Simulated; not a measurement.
# Electron bands of Sn, by shell

Sn (space group Fd3̄m, No. 227); a = 6.467 Å. Calculated with the PBE functional and spin–orbit coupling (a plane-wave cutoff of 980 eV and 12 × 12 × 12 k-points). The size of the dots shows how much of each state lies on each shell, as shares of the weight projected on atoms.

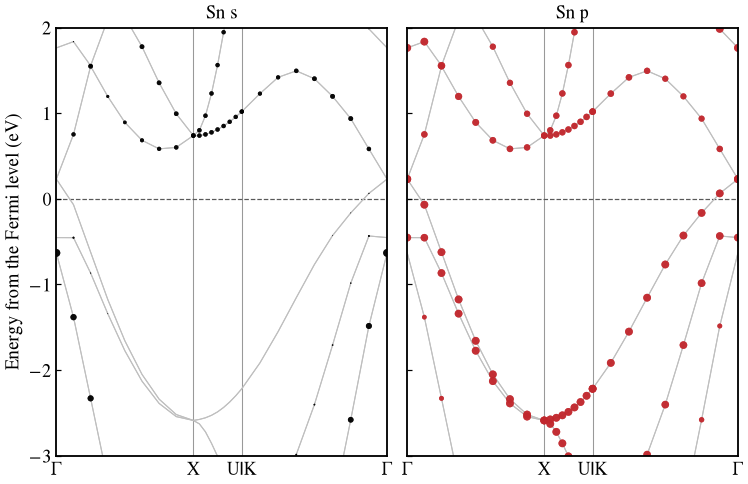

Within 0.3 eV of the Fermi level the states on these lines have 100 % of their weight on Sn p.

Run time: 21 s on 4 threads of AMD EPYC 9B14 (Zen 4), shared host (SCF and bands, PBE, spin-orbit, Sn, 2 atoms, k-mesh 12×12×12, cutoff 979.6 eV).
